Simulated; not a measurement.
Single-point calculation, with input and output: LaNi4Si

The run: single-point calculation of LaNi4Si (Cmmm, 6 atoms in the cell). Method and program: DFT, PBEsol, plane waves, PAW, no spin polarisation.

The structure derives from a Materials Project entry. Figures and captions count atoms from 1; the log counts them from 0 in places.

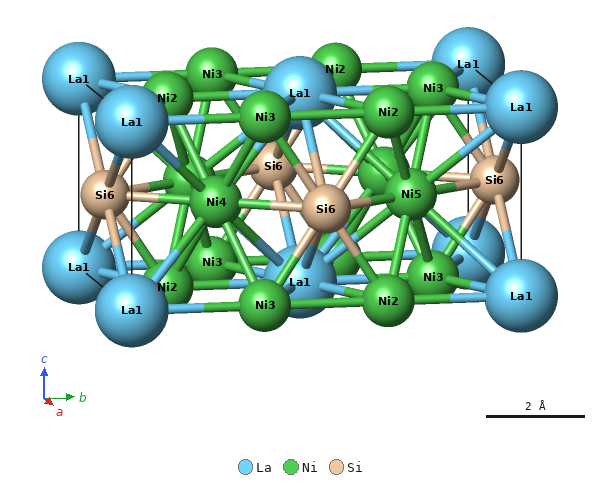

Figure 1. The input geometry (ball-and-stick view of the cell 2 times as large as that of the calculation, set on its symmetry axes, seen slightly off an axis; atoms are numbered from 1 in the order of the input). An atom can appear more than once, as a periodic image.

Input file
```yaml
crystal:
  lattice:
    - [2.5799301029, -4.0927178894, 0.0]
    - [2.5799301029, 4.0927178894, 0.0]
    - [0.0, 0.0, 3.9387413777]
  atoms:
    - { symbol: La, position: [0.0, 0.0, 0.0] }
    - { symbol: Ni, position: [0.3411628393, 0.6588371607, 0.0] }
    - { symbol: Ni, position: [0.6588371607, 0.3411628393, 0.0] }
    - { symbol: Ni, position: [0.5, 0.0, 0.5] }
    - { symbol: Ni, position: [0.0, 0.5, 0.5] }
    - { symbol: Si, position: [0.5, 0.5, 0.5] }
basis:
  ecutwfc: 420
kpoints:
  mp_grid: { grid: [8, 8, 8] }
hamiltonian:
  xc: pbesol
scf:
  occupations: { method: tetrahedron }
output:
  forces: true
  eigenvalues: true
  stress: true
```

Hardware: 8 threads of Intel Xeon (Sapphire Rapids), 32 GiB of memory available, shared host.

Launched with:
```bash
dft run input.yaml --threads 8 --pin off --max-ram 14336MiB --backend cpu --events-out ev --progress --plain --runs-dir out
```

The program's output
```
Warning: output.forces, output.stress, relax.cell or npt_langevin: where a Kohn–Sham band that disperses or a degenerate level is filled in part under the method tetrahedron, the forces or the stress that this run publishes need not agree with its energy (scf.occupations.method in the input reference, under Limitations); prefer a smearing scheme for the forces or the stress
Engine: dft, x86_64-unknown-linux-gnu
Pseudopotentials: kind: paw
Pseudopotential: La, paw, valence charge 11, recommended cutoff 420 eV (normal), La.paw
Pseudopotential: Ni, paw, valence charge 18, recommended cutoff 420 eV (normal), Ni.paw
Pseudopotential: Si, paw, valence charge 4, recommended cutoff 420 eV (normal), Si.paw
Functional definition: PBEsol
  exchange = pbesol_x
  correlation = pbesol_c
Crystal: 6 atoms, lattice volume = 83.178 Å³
Basis set: ecut = 420 eV, 1621 PW (Γ), exchange–correlation on 72×72×54 points (8 copies of the dense FFT grid, shifted against one another)
Bands: 53, of which v1, the nominal top of the filled ones, is band 44 counted from 1 (43 counted from 0)
Symmetry: 8 space group operations
Space group: Cmmm (ITA 65), of the structure as read, at distance tolerance 4.4e-5 Å
k-points: 105 of 512
Non-local potential: La, projectors of the file, l = 0: 3, l = 1: 2, l = 2: 2, l = 3: 3
Non-local potential: Ni, projectors of the file, l = 0: 3, l = 1: 2, l = 2: 3, l = 3: 1
Non-local potential: Si, projectors of the file, l = 0: 2, l = 1: 2, l = 2: 2
PAW form: soft (Blöchl's): semilocal exchange-correlation on the pseudo side does not see the compensation charge
PAW frozen core: La, regenerated for the run's functional, and the local potential with it (the file was generated under x = pbe(κ = 0.804, μ = 0.2195149727645171), c = pbe(β = 0.06672455060314922))
PAW frozen core: Ni, regenerated for the run's functional, and the local potential with it (the file was generated under x = pbe(κ = 0.804, μ = 0.2195149727645171), c = pbe(β = 0.06672455060314922))
PAW frozen core: Si, regenerated for the run's functional, and the local potential with it (the file was generated under x = pbe(κ = 0.804, μ = 0.2195149727645171), c = pbe(β = 0.06672455060314922))
PAW one-centre angular grid: La, 590 points (default); XC on 64 Gauss nodes
PAW one-centre angular grid: Ni, 590 points (default); XC on 64 Gauss nodes
PAW one-centre angular grid: Si, 110 points (default); XC on 64 Gauss nodes
Initial density: superposition of atomic densities (neutral atoms: chi_scale 0, normalization atom), corrected by the library's trained network
Initial wavefunctions: pseudopotential atomic-orbital guess
Functional: x = pbesol(κ = 0.804, μ = 0.12345679012345678), c = pbesol(β = 0.046)
SCF iter   1: F=—  HF=-30006.065507 eV  |F-HF|=—  |Δ(HF+E_count)|=         —  Δρ=2.26e-2  dr2=2.85e-1  ethr=1.77e-3  ⟨swp⟩=6.4  Hψ=20147  notcnv=0  defer=3
preconditioner: auto → Kerker (q_TF=auto, 2.749 Å⁻¹)  [metal: no gap  n_scr=26 (ndim 8)  ℏωp=29.6 eV  f_vac=0.000]
SCF iter   2: F=—  HF=-30006.089193 eV  |F-HF|=—  |Δ(HF+E_count)|=   2.37e-2  Δρ=3.07e-2  dr2=5.21e-1  ethr=3.28e-4  ⟨swp⟩=3.0  Hψ=11885  notcnv=0  defer=387
SCF iter   3: F=—  HF=-30006.033320 eV  |F-HF|=—  |Δ(HF+E_count)|=   5.59e-2  Δρ=8.43e-3  dr2=4.05e-2  ethr=3.28e-4  ⟨swp⟩=2.3  Hψ=7815  notcnv=0  defer=387
SCF iter   4: F=—  HF=-30006.030061 eV  |F-HF|=—  |Δ(HF+E_count)|=   3.26e-3  Δρ=6.12e-3  dr2=2.39e-2  ethr=4.66e-5  ⟨swp⟩=3.1  Hψ=9070  notcnv=0  defer=387
SCF iter   5: F=—  HF=-30006.028065 eV  |F-HF|=—  |Δ(HF+E_count)|=   2.00e-3  Δρ=7.48e-4  dr2=4.44e-4  ethr=2.74e-5  ⟨swp⟩=2.1  Hψ=9264  notcnv=0  defer=389
SCF iter   6: F=—  HF=-30006.027977 eV  |F-HF|=—  |Δ(HF+E_count)|=   8.79e-5  Δρ=6.36e-4  dr2=2.61e-4  ethr=5.11e-7  ⟨swp⟩=2.2  Hψ=8841  notcnv=0  defer=392
SCF iter   7: F=—  HF=-30006.027947 eV  |F-HF|=—  |Δ(HF+E_count)|=   2.96e-5  Δρ=2.14e-4  dr2=3.12e-5  ethr=3.00e-7  ⟨swp⟩=2.6  Hψ=8717  notcnv=0  defer=392
SCF iter   8: F=—  HF=-30006.027928 eV  |F-HF|=—  |Δ(HF+E_count)|=   1.89e-5  Δρ=1.56e-4  dr2=1.58e-5  ethr=3.59e-8  ⟨swp⟩=2.0  Hψ=8952  notcnv=0  defer=392
SCF iter   9: F=—  HF=-30006.027918 eV  |F-HF|=—  |Δ(HF+E_count)|=   1.02e-5  Δρ=2.01e-5  dr2=2.55e-7  ethr=1.82e-8  ⟨swp⟩=2.3  Hψ=8545  notcnv=0  defer=392
SCF iter  10: F=-30006.027918 eV  HF=-30006.027918 eV  |F-HF|=1.96e-8  |Δ(HF+E_count)|=   6.28e-7  Δρ=5.60e-6  dr2=2.52e-8  ethr=1.15e-10  ⟨swp⟩=8.0  Hψ=22647  notcnv=0
SCF 1 converged in 10 iterations: F = -30006.027918 eV  dr2 = 2.52e-8
  greatest PAW one-centre occupation: 1.001 electrons in one spin orbital (limit 2), on the Ni atom at site 2 (counted from 0), in its partial waves of l = 1
```

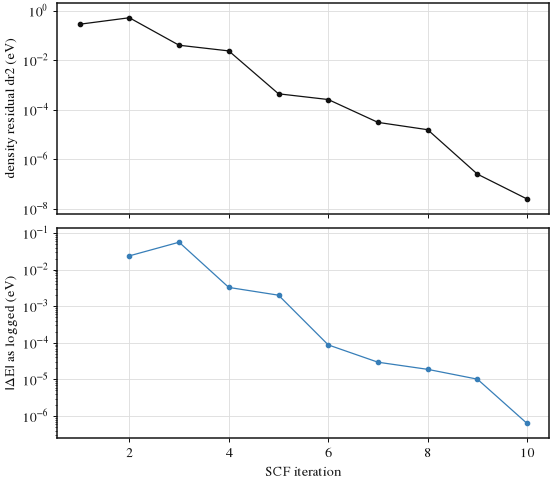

Figure 2. Convergence of the self-consistent field: density residual dr2 and size of the energy change against the SCF iteration. The residual falls almost steadily, with no more than small rises.

```
SCF converged after 10 iterations
Stability not checked: this state was not tested for a lower state beside it, because cold or Methfessel-Paxton smearing, or corrected tetrahedra, fill the levels in a way that the test cannot read (fill_not_monotonic; see scf.lower_state_search)
Free energy (F): -30006.027918 eV
Harris-Foulkes:  -30006.027918 eV  (|F-HF|=1.96e-8)
Internal energy: -30006.027936 eV  (E = F + TS)
E sigma→0 (E₀):  -30006.027918 eV
Entropy (-TS):   0.000019 eV (0.003 meV/atom)
Fermi energy:    16.201613 eV
--- Per-component energies (eV) ---
  E_band       = -1214.413192
  E_kinetic    = 1380.287446
  E_local      = -17607.408174  (includes V_loc(G=0)·N_el)
  E_nonlocal   = 2674.139862
  E_hartree    = 7576.029002
  E_xc         = -535.978363
  E_vxc        = -638.067335  (∫ρ·V_xc dr)
  E_paw        = -12215.013019  (= ΣΔE_a)
  E_vpaw       = -2175.418157  (= ΣTr[D̂ρ^β])
  E_aug_tail   = 0.002018  (compensation charges beyond the density's cutoff)
  E_ewald      = -11279.076932
  E_core_change = 0.990225  (= ΣΔE_core)
  E_smearing   = 0.000019  (= −TS)
  E_closure    = -0.000000  (closes the sum)
  Σ components = -30006.027918   (vs F -30006.027918, Δ=0.00e0)
--- Forces (eV/Å), atoms counted from 1 ---
  atom   1  La    -0.00000000     0.00000000     0.00000000
  atom   2  Ni     0.00000000    -0.01483476     0.00000000
  atom   3  Ni     0.00000000     0.01483476     0.00000000
  atom   4  Ni     0.00000000     0.00000000     0.00000000
  atom   5  Ni     0.00000000     0.00000000     0.00000000
  atom   6  Si     0.00000000     0.00000000     0.00000000
  max |Σ_I F_I| component: 1.73e-18 eV/Å
--- Stress (GPa, compression-positive) ---
        0.165294       0.000000       0.000000
        0.000000      -0.184269       0.000000
        0.000000       0.000000      -0.000049
  P = ⅓ Tr σ = -0.0063 GPa (-0.063 kbar)
--- Band table (eV; the first three rows and the last of 105) ---
  k-point 0: bands = ["-86.6620", "-86.6503", "-86.6225", "-86.6219", "-47.3475", "-47.3433", "-47.3091", "-47.3046", "-47.1687", "-47.1648", "-47.1494", "-47.1379", "-47.1179", "-47.0977", "-47.0894", "-47.0750", "-15.4224", "0.5088", "0.5805", "0.9331", "5.9016", "11.6130", "11.6922", "12.3638", "12.5099", "12.7525", "12.9656", "13.0059", "13.0089", "13.6180", "13.8131", "13.9534", "14.0436", "14.1115", "14.8432", "14.8684", "14.9414", "14.9892", "15.2501", "15.3693", "15.6912", "15.8955", "15.9098", "15.9632", "16.0551", "16.7780", "17.6250", "18.2733", "19.3539", "19.3951", "19.4115", "19.6201", "19.6400"]
  k-point 1: bands = ["-86.6614", "-86.6503", "-86.6225", "-86.6225", "-47.3569", "-47.3435", "-47.3039", "-47.2954", "-47.1730", "-47.1709", "-47.1485", "-47.1377", "-47.1190", "-47.0975", "-47.0832", "-47.0760", "-15.4158", "0.5217", "0.5880", "0.8190", "6.0702", "11.4660", "11.7655", "12.3536", "12.5643", "12.8498", "12.9482", "13.0557", "13.1711", "13.6839", "13.7822", "13.8508", "14.0645", "14.2496", "14.8121", "14.8391", "14.8762", "14.9994", "15.2279", "15.2903", "15.3266", "15.3697", "15.9770", "16.0051", "16.1497", "16.7326", "17.9460", "17.9925", "19.3547", "19.3639", "19.3733", "19.5426", "19.5492"]
  k-point 2: bands = ["-86.6599", "-86.6503", "-86.6241", "-86.6225", "-47.3763", "-47.3328", "-47.3021", "-47.2758", "-47.1844", "-47.1830", "-47.1457", "-47.1374", "-47.1218", "-47.0969", "-47.0784", "-47.0711", "-15.3999", "0.5531", "0.5617", "0.6062", "6.5160", "11.0312", "11.9635", "12.2859", "12.6874", "12.7829", "13.1012", "13.3219", "13.5038", "13.6906", "13.7927", "13.8813", "14.1163", "14.4072", "14.5238", "14.5922", "14.7556", "14.7782", "15.0037", "15.0566", "15.2504", "15.4248", "15.8304", "15.8340", "16.1081", "16.5840", "17.4097", "18.5737", "19.2430", "19.2678", "19.2818", "19.3790", "19.5261"]
  k-point 104: bands = ["-86.6574", "-86.6503", "-86.6257", "-86.6234", "-47.3967", "-47.3103", "-47.2995", "-47.2592", "-47.1975", "-47.1911", "-47.1659", "-47.1395", "-47.1121", "-47.0956", "-47.0788", "-47.0601", "-15.3688", "0.3139", "0.4859", "0.5817", "8.1953", "10.0533", "10.2312", "11.0480", "12.6558", "13.0729", "13.2313", "13.5526", "13.7608", "13.7886", "13.8383", "13.8598", "14.0688", "14.1572", "14.2055", "14.3451", "14.6335", "14.8894", "14.9761", "15.4098", "15.4912", "15.5930", "15.8856", "15.8889", "17.1280", "17.7929", "17.9356", "19.1306", "19.2648", "19.4719", "19.5465", "19.5808", "19.5838"]
```

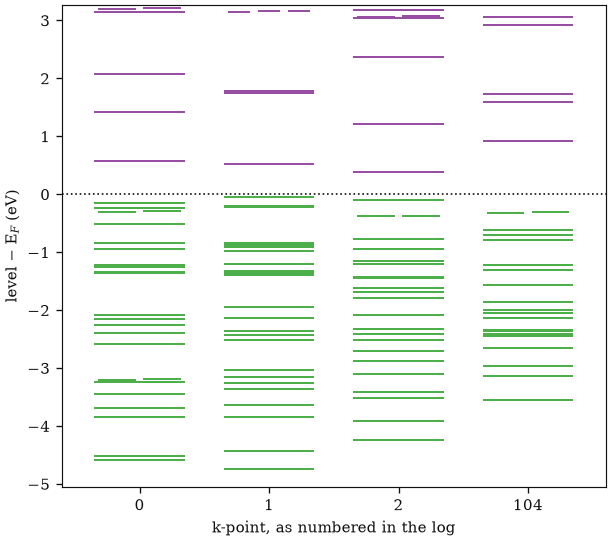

Figure 3. Kohn–Sham levels near the Fermi level (dotted) at the few k-points that the log prints; levels within 0.02 eV of each other stand side by side. The system is metallic on the full mesh.

Key numbers

| quantity | value |
| --- | --- |
| outcome | converged |
| space group (tolerance 0.01 Å) | Cmmm (65) |
| electrons treated | 87 |
| free energy | −30006.0279 eV |
| Fermi energy | 16.202 eV |
| gap on the k-point mesh | none (metallic) |
| pressure | −0.01 GPa |
| largest force (length of the vector) | 0.015 eV/Å |
| wall time | 3.6 s (CPU time 25 s) |
| peak memory | 0.81 GiB |

Remarks

Settings chosen away from the usual ones: scf.occupations.width removed; scf.occupations.method set to tetrahedron (from gaussian). The program warns: forces and stress from tetrahedron occupations may miss the slope of the energy. The run has no spin polarisation, so a magnetic state may lie lower.
